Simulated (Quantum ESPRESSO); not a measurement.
**Bands by layer and vacuum level of bilayer P**

How far below the vacuum do the levels of bilayer P lie, and where along the normal do they sit?

Method: DFT, PBEsol, plane waves, ultrasoft GBRV pseudopotentials, scalar-relativistic, in Quantum ESPRESSO 7.5.

### Step 1. Set-up

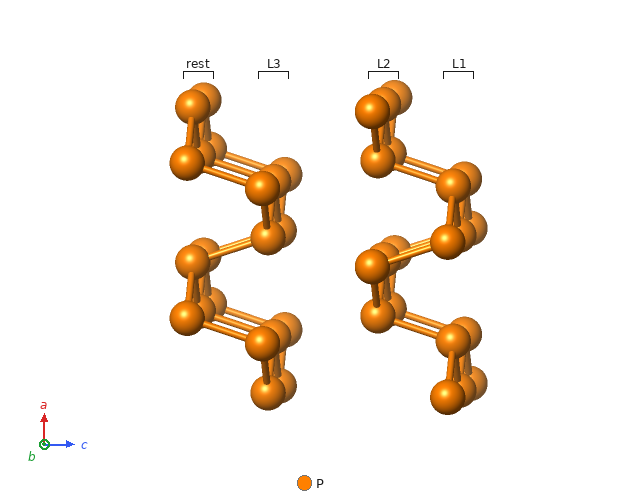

The cell as given, from the side, with the c axis across the page (phosphorus orange). 2×2×1 cells are drawn. Some periodic images of atoms are drawn too.

The cell holds 8 atoms: 8 P. Its edges and angles: a = 4.379 Å, b = 3.316 Å, c = 22.373 Å, α = 90.0°, β = 90.0°, γ = 90.0°. It derives from P. How the cell was made: sheets cut from a layered crystal; 2 sheets. Regions: L1, 2 atoms (2 P); L2, 2 atoms (2 P); L3, 2 atoms (2 P); rest, 2 atoms (2 P). Vacuum lies along c.

### Step 2. Relaxation

Levels and vacuum steps follow bond lengths, so the atoms are relaxed first. A dispersion term is on, which sets the spacing of the sheets.

relax.in

```
&control
  calculation = 'relax'
  prefix = 'pes'
  outdir = './tmp'
  pseudo_dir = './pp'
  tprnfor = .true.
  nstep = 45
  forc_conv_thr = 0.00117
/
&system
  ibrav = 0
  nat = 8
  ntyp = 1
  ecutwfc = 40.0
  ecutrho = 200.0
  occupations = 'smearing'
  nbnd = 28
  smearing = 'fd'
  degauss = 0.00147
  vdw_corr = 'dft-d3'
  dftd3_version = 4
/
&electrons
  conv_thr = 4.8e-08
  mixing_beta = 0.3
  electron_maxstep = 120
  mixing_mode = 'local-TF'
/
&ions
/
ATOMIC_SPECIES
P 30.9738 p_pbesol_v1.5.uspp.F.UPF
CELL_PARAMETERS angstrom
 4.379300000 0.000000000 0.000000000
 0.000000000 3.316400000 0.000000000
 0.000000000 0.000000000 22.372768160
ATOMIC_POSITIONS crystal
P 0.419320000 0.500000000 0.664771031
P 0.080680000 0.000000000 0.664771031
P 0.919320000 0.000000000 0.569531669
P 0.580680000 0.500000000 0.569531669
P 0.419320000 0.000000000 0.430468331
P 0.080680000 0.500000000 0.430468331
P 0.919320000 0.500000000 0.335228969
P 0.580680000 0.000000000 0.335228969
K_POINTS automatic
6 6 1 0 0 0
```

Run with:

```sh
$ OMP_NUM_THREADS=1 mpirun -n 4 pw.x -nk 4 -in relax.in > relax.out
```

Log:

```text
Program PWSCF v.7.5 starts

     This program is part of the open-source Quantum ESPRESSO suite
     for quantum simulation of materials; please cite
         "P. Giannozzi et al., J. Phys.:Condens. Matter 21 395502 (2009);
         "P. Giannozzi et al., J. Phys.:Condens. Matter 29 465901 (2017);
         "P. Giannozzi et al., J. Chem. Phys. 152 154105 (2020);
          URL
     in publications or presentations arising from this work. More details at

     Parallel version (MPI & OpenMP), running on       4 processor cores
     Number of MPI processes:                 4
     Threads/MPI process:                     1

     MPI processes distributed on     1 nodes
     563640 MiB available memory on the printing compute node when the environment starts

     Current dimensions of program PWSCF are:
     Max number of different atomic species (ntypx) = 10
     Max number of k-points (npk) =  40000
     Max angular momentum in pseudopotentials (lmaxx) =  4
     Message from routine setup:
     using ibrav=0 with symmetry is DISCOURAGED, use correct ibrav instead

     K-points division:     npool     =       4
     Subspace diagonalization in iterative solution of the eigenvalue problem:
     a serial algorithm will be used

     G-vector sticks info
     --------------------
     sticks:   dense  smooth     PW     G-vecs:    dense   smooth      PW
     Sum         829     661    199               104675    75031   12427

     Using Slab Decomposition

     bravais-lattice index     =            0
     lattice parameter (alat)  =       8.2757  a.u.
     unit-cell volume          =    2192.7440 (a.u.)^3
     number of atoms/cell      =            8
     number of atomic types    =            1
     number of electrons       =        40.00
     number of Kohn-Sham states=           28
     kinetic-energy cutoff     =      40.0000  Ry
     charge density cutoff     =     200.0000  Ry
     scf convergence threshold =      4.8E-08
     mixing beta               =       0.3000
     number of iterations used =            8  local-TF  mixing
     energy convergence thresh.=      1.0E-04
     force convergence thresh. =      1.2E-03
     Exchange-correlation= SLA  PW   PSX  PSC
                           (   1   4  10   8   0   0   0)
     nstep                     =           45

     celldm(1)=   8.275678  celldm(2)=   0.000000  celldm(3)=   0.000000
     celldm(4)=   0.000000  celldm(5)=   0.000000  celldm(6)=   0.000000

     crystal axes: (cart. coord. in units of alat)
               a(1) = (   1.000000   0.000000   0.000000 )
               a(2) = (   0.000000   0.757290   0.000000 )
               a(3) = (   0.000000   0.000000   5.108754 )

     reciprocal axes: (cart. coord. in units 2 pi/alat)
               b(1) = (  1.000000  0.000000  0.000000 )
               b(2) = (  0.000000  1.320498  0.000000 )
               b(3) = (  0.000000  0.000000  0.195742 )

     PseudoPot. # 1 for P  read from file:
     ./pp/p_pbesol_v1.5.uspp.F.UPF
     Pseudo is Ultrasoft + core correction, Zval =  5.0
     Generated by new atomic code, or converted to UPF format
     Using radial grid of  903 points,  6 beta functions with:
                l(1) =   0
                l(2) =   0
                l(3) =   1
                l(4) =   1
                l(5) =   2
                l(6) =   2
     Q(r) pseudized with  8 coefficients,  rinner =    1.300   1.300   1.300
                                                       1.300   1.300

     atomic species   valence    mass     pseudopotential
     P                 5.00    30.97380     P ( 1.00)

      8 Sym. Ops., with inversion, found ( 6 have fractional translation)

   Cartesian axes

     site n.     atom                  positions (alat units)
         1        P      tau(   1) = (   0.4193200   0.3786450   3.3961519  )
         2        P      tau(   2) = (   0.0806800   0.0000000   3.3961519  )
         3        P      tau(   3) = (   0.9193200   0.0000000   2.9095974  )
         4        P      tau(   4) = (   0.5806800   0.3786450   2.9095974  )
         5        P      tau(   5) = (   0.4193200   0.0000000   2.1991570  )
         6        P      tau(   6) = (   0.0806800   0.3786450   2.1991570  )
         7        P      tau(   7) = (   0.9193200   0.3786450   1.7126025  )
         8        P      tau(   8) = (   0.5806800   0.0000000   1.7126025  )

     --------------------------------------------
     DFT-D3 Dispersion Correction (3-body terms):
     --------------------------------------------
       Reference C6 values for interpolation:

         atom   Coordination number   C6
         P          0.000           383.38
         P          0.995           361.25
         P          2.010           351.11
         P          2.986           303.38

       Values used:

         atom   Coordination number  R0_AB[au]  C6      C8
         P          3.870            3.309    303.38  16807.07
         P          3.870            3.309    303.38  16807.07
         P          4.028            3.309    303.38  16807.03
         P          4.028            3.309    303.38  16807.03
         P          4.028            3.309    303.38  16807.03
         P          4.028            3.309    303.38  16807.03
         P          3.870            3.309    303.38  16807.07
         P          3.870            3.309    303.38  16807.07

         Molecular C6 ( Ry / a.u.^6 ) =     19416.18

     number of k points=    16  Fermi-Dirac smearing, width (Ry)=  0.0015
                       cart. coord. in units 2pi/alat
        k(    1) = (   0.0000000   0.0000000   0.0000000), wk =   0.0555556
        k(    2) = (   0.0000000   0.2200830   0.0000000), wk =   0.1111111
        k(    3) = (   0.0000000   0.4401660   0.0000000), wk =   0.1111111
        k(    4) = (   0.0000000  -0.6602491   0.0000000), wk =   0.0555556
        k(    5) = (   0.1666667   0.0000000   0.0000000), wk =   0.1111111
        k(    6) = (   0.1666667   0.2200830   0.0000000), wk =   0.2222222
        k(    7) = (   0.1666667   0.4401660   0.0000000), wk =   0.2222222
        k(    8) = (   0.1666667  -0.6602491   0.0000000), wk =   0.1111111
        k(    9) = (   0.3333333   0.0000000   0.0000000), wk =   0.1111111
        k(   10) = (   0.3333333   0.2200830   0.0000000), wk =   0.2222222
        k(   11) = (   0.3333333   0.4401660   0.0000000), wk =   0.2222222
        k(   12) = (   0.3333333  -0.6602491   0.0000000), wk =   0.1111111
        k(   13) = (  -0.5000000   0.0000000   0.0000000), wk =   0.0555556
        k(   14) = (  -0.5000000   0.2200830   0.0000000), wk =   0.1111111
[...]
XML data file
     NEW-OLD atomic charge density approx. for the potential

[...]
per-process dynamical memory:   129.9 Mb

     Self-consistent Calculation

[...]
total energy              =    -123.94326560 Ry
[...]
total energy              =    -123.94326579 Ry
     estimated scf accuracy    <       0.00000007 Ry

     iteration #  7     ecut=    40.00 Ry     beta= 0.30
     Davidson diagonalization with overlap
     ethr =  1.77E-10,  avg # of iterations =  5.2

[...]
total cpu time spent up to now is      174.6 secs

     total energy              =    -123.94326586 Ry
     estimated scf accuracy    <       0.00000001 Ry

     iteration #  8     ecut=    40.00 Ry     beta= 0.30
     Davidson diagonalization with overlap
     ethr =  3.46E-11,  avg # of iterations =  4.6

[...]
total cpu time spent up to now is      176.7 secs

     total energy              =    -123.94326590 Ry
     estimated scf accuracy    <       0.00000004 Ry

     iteration #  9     ecut=    40.00 Ry     beta= 0.30
     Davidson diagonalization with overlap
     ethr =  3.46E-11,  avg # of iterations =  2.0

     negative rho (up, down):  3.321E-04 0.000E+00

     total cpu time spent up to now is      178.2 secs

     total energy              =    -123.94326591 Ry
     estimated scf accuracy    <       0.00000001 Ry

     iteration # 10     ecut=    40.00 Ry     beta= 0.30
     Davidson diagonalization with overlap
     ethr =  2.83E-11,  avg # of iterations =  2.2

     negative rho (up, down):  3.329E-04 0.000E+00

     total cpu time spent up to now is      179.3 secs

     End of self-consistent calculation

[...]
k = 0.0000 0.2201 0.0000 (  9397 PWs)   bands (ev):

[...]
k = 0.0000 0.4402 0.0000 (  9380 PWs)   bands (ev):

[...]
k = 0.0000-0.6602 0.0000 (  9356 PWs)   bands (ev):

[...]
k = 0.1667 0.0000 0.0000 (  9397 PWs)   bands (ev):

[...]
k = 0.1667 0.2201 0.0000 (  9388 PWs)   bands (ev):

[...]
k = 0.1667 0.4402 0.0000 (  9362 PWs)   bands (ev):

[...]
k = 0.1667-0.6602 0.0000 (  9360 PWs)   bands (ev):

[...]
k = 0.3333 0.0000 0.0000 (  9360 PWs)   bands (ev):

[...]
3.2094   3.5027   3.6351   4.0433

          k = 0.3333 0.2201 0.0000 (  9347 PWs)   bands (ev):

[...]
3.6953   4.2696   4.5322   4.5367

          k = 0.3333 0.4402 0.0000 (  9350 PWs)   bands (ev):

[...]
4.0338   4.2775   4.2978   4.6608

          k = 0.3333-0.6602 0.0000 (  9386 PWs)   bands (ev):

[...]
3.5179   3.5179   4.0517   4.0517

          k =-0.5000 0.0000 0.0000 (  9352 PWs)   bands (ev):

[...]
3.7253   3.7253   4.0658   4.0658

          k =-0.5000 0.2201 0.0000 (  9340 PWs)   bands (ev):

[...]
-4.1256  -4.1256  -3.9304  -3.9304  -2.9744  -2.9744  -1.7723  -1.7723
    -0.4941  -0.4941  -0.2165  -0.2165   3.1360   3.1360   3.3205   3.3205
     3.9239   3.9239   4.8859   4.8859

          k =-0.5000 0.4402 0.0000 (  9352 PWs)   bands (ev):

   -12.2156 -12.2156 -12.1105 -12.1105  -8.3816  -8.3816  -8.1578  -8.1578
    -5.6018  -5.6018  -5.1485  -5.1485  -3.1394  -3.1394  -2.5423  -2.5423
    -1.4860  -1.4860  -0.5484  -0.5484   3.1118   3.1118   4.0934   4.0934
     4.2468   4.2468   4.3253   4.3253

          k =-0.5000-0.6602 0.0000 (  9372 PWs)   bands (ev):

   -11.3558 -11.3558 -11.3558 -11.3558  -9.2409  -9.2409  -9.2409  -9.2409
    -4.7286  -4.7286  -4.7286  -4.7286  -4.1627  -4.1627  -4.1627  -4.1627
    -0.8223  -0.8223  -0.8223  -0.8223   3.1102   3.1102   3.1102   3.1102
     4.9746   4.9746   4.9746   4.9746

     the Fermi energy is     1.1999 ev

!    total energy              =    -123.94326593 Ry
     estimated scf accuracy    <          1.4E-09 Ry
     smearing contrib. (-TS)   =      -0.00006248 Ry
     internal energy E=F+TS    =    -123.94320345 Ry

     The total energy is F=E-TS. E is the sum of the following terms:
     one-electron contribution =    -865.01965546 Ry
     hartree contribution      =     442.70300666 Ry
     xc contribution           =     -46.92191442 Ry
     ewald contribution        =     345.42967382 Ry
     DFT-D3 Dispersion         =      -0.13431404 Ry

     convergence has been achieved in  10 iterations

     negative rho (up, down):  3.329E-04 0.000E+00

     Forces acting on atoms (cartesian axes, Ry/au):

     atom    1 type  1   force =     0.00579203    0.00000000    0.00361515
     atom    2 type  1   force =    -0.00579203    0.00000000    0.00361515
     atom    3 type  1   force =    -0.00652540    0.00000000   -0.00617030
     atom    4 type  1   force =     0.00652540    0.00000000   -0.00617030
     atom    5 type  1   force =    -0.00652540    0.00000000    0.00617030
     atom    6 type  1   force =     0.00652540   -0.00000000    0.00617030
     atom    7 type  1   force =     0.00579203    0.00000000   -0.00361515
     atom    8 type  1   force =    -0.00579203    0.00000000   -0.00361515

     Total force =     0.022563     Total SCF correction =     0.000093
     Energy error            =      6.4E-04 Ry
     Gradient error          =      6.5E-03 Ry/Bohr

     number of scf cycles    =  10
     number of bfgs steps    =   9

     energy             old  =    -123.9426215782 Ry
     energy             new  =    -123.9432659284 Ry

     CASE: energy            _new < energy            _old

     new trust radius        =       0.0840450443 bohr
     new conv_thr            =       0.0000000027 Ry

ATOMIC_POSITIONS (crystal)
P                0.4172037211        0.5000000000        0.6576860008
P                0.0827962789        0.0000000000        0.6576860008
P                0.9212777103        0.0000000000        0.5634099885
P                0.5787222897        0.5000000000        0.5634099885
P                0.4212777103       -0.0000000000        0.4365900115
P                0.0787222897        0.5000000000        0.4365900115
P                0.9172037211        0.5000000000        0.3423139992
P                0.5827962789       -0.0000000000        0.3423139992

     XML data file
     NEW-OLD atomic charge density approx. for the potential

     negative rho (up, down):  3.066E-04 0.000E+00

     total cpu time spent up to now is      179.9 secs

     per-process dynamical memory:   129.9 Mb

     Self-consistent Calculation

     iteration #  1     ecut=    40.00 Ry     beta= 0.30
     Davidson diagonalization with overlap
     ethr =  1.00E-06,  avg # of iterations = 12.4

     negative rho (up, down):  3.283E-04 0.000E+00

     total cpu time spent up to now is      183.7 secs

     total energy              =    -123.94384367 Ry
     estimated scf accuracy    <       0.00102933 Ry

     iteration #  2     ecut=    40.00 Ry     beta= 0.30
     Davidson diagonalization with overlap
     ethr =  2.57E-06,  avg # of iterations =  1.0

     negative rho (up, down):  4.467E-04 0.000E+00

     total cpu time spent up to now is      185.1 secs

     total energy              =    -123.94372378 Ry
     estimated scf accuracy    <       0.00060843 Ry

     iteration #  3     ecut=    40.00 Ry     beta= 0.30
     Davidson diagonalization with overlap
     ethr =  1.52E-06,  avg # of iterations =  1.1

     negative rho (up, down):  3.940E-04 0.000E+00

     total cpu time spent up to now is      186.4 secs

     total energy              =    -123.94376239 Ry
     estimated scf accuracy    <       0.00000361 Ry

     iteration #  4     ecut=    40.00 Ry     beta= 0.30
     Davidson diagonalization with overlap
     ethr =  9.01E-09,  avg # of iterations =  7.6

     negative rho (up, down):  3.878E-04 0.000E+00

     total cpu time spent up to n
```

Elapsed: 4.6 min, on 4 MPI ranks of Intel Xeon 6975P-C (Granite Rapids), shared host; 18 min of CPU time.

Relaxation path:

```csv
step,energy less that of the first step (eV),largest force (eV/Å)
1,0.0000,0.1008
2,-0.0010,0.0882
3,-0.0021,0.0787
4,-0.0037,0.0710
5,-0.0059,0.0869
6,-0.0091,0.1084
7,-0.0136,0.1356
8,-0.0197,0.1679
9,-0.0276,0.2030
10,-0.0363,0.2309
11,-0.0433,0.2185
12,-0.0478,0.1750
13,-0.0516,0.1018
14,-0.0526,0.0735
15,-0.0537,0.0205
```

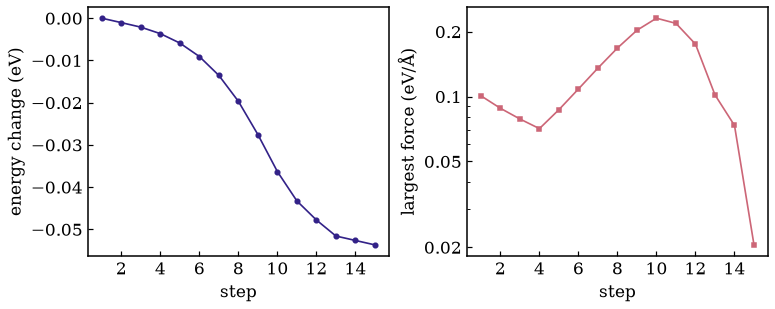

Energy and largest force along the relaxation.

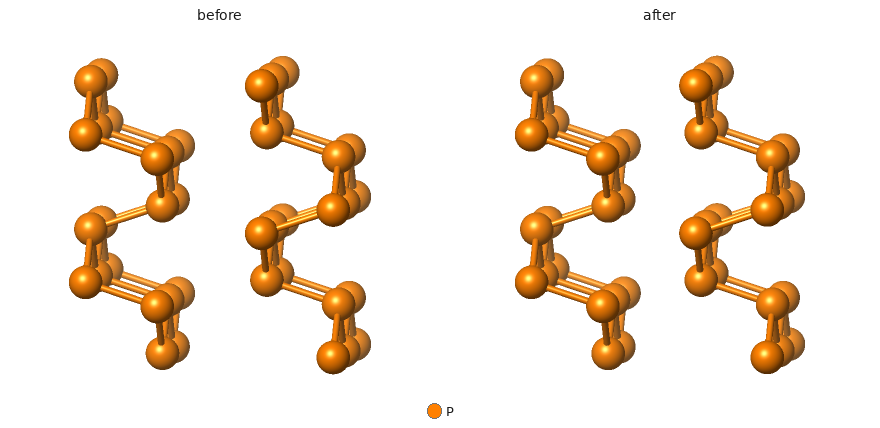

Before and after, at one scale.

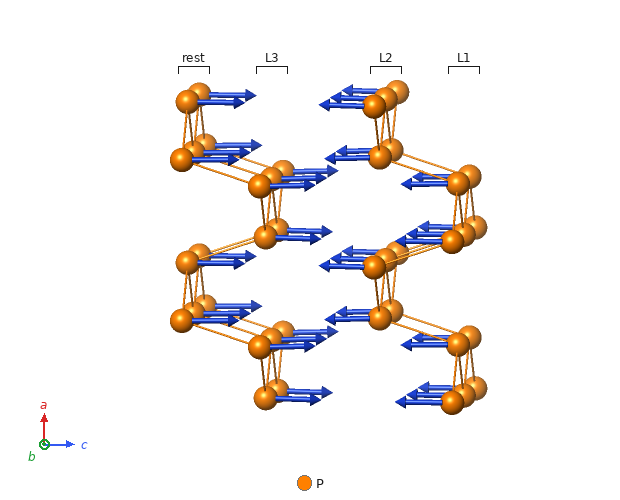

Displacements in the relaxation, exaggerated; the longest in the cell stands for 0.18 Å. 2×2×1 cells are drawn. Some periodic images of atoms are drawn too.

The atoms that moved most (Å):

```csv
atom,dx,dy,dz,length
P1,-0.002,0.000,-0.177,0.177
P2,0.002,0.000,-0.177,0.177
P7,-0.002,0.000,0.177,0.177
P8,0.002,0.000,0.177,0.177
P6,-0.005,0.000,0.171,0.171
P5,0.005,0.000,0.171,0.171
P4,-0.005,0.000,-0.171,0.171
P3,0.005,0.000,-0.171,0.171
```

Numbers from this step:

```yaml
free_energy: -1686.3514 eV
fermi_energy: 1.157 eV
```

The relaxation ends 6.7 meV an atom lower, with a largest force of 0.021 eV/Å.

(Part 1 of 5 ends here.)

[Logs are printed without paths, hosts, clocks, repeated set-up lines and the standing remarks that a program may print on its own settings, such as how far it seeks lower states.]

[Hosts, paths, dates, database ids (printed as entryN), source tags and the programs' standing remarks are cut or masked in the printed files.]

[Maps of the electrostatic potential energy from the unnamed code leave out the sawtooth potential of an applied field or a dipole correction, so their vacuum need not be flat; work functions include it.]
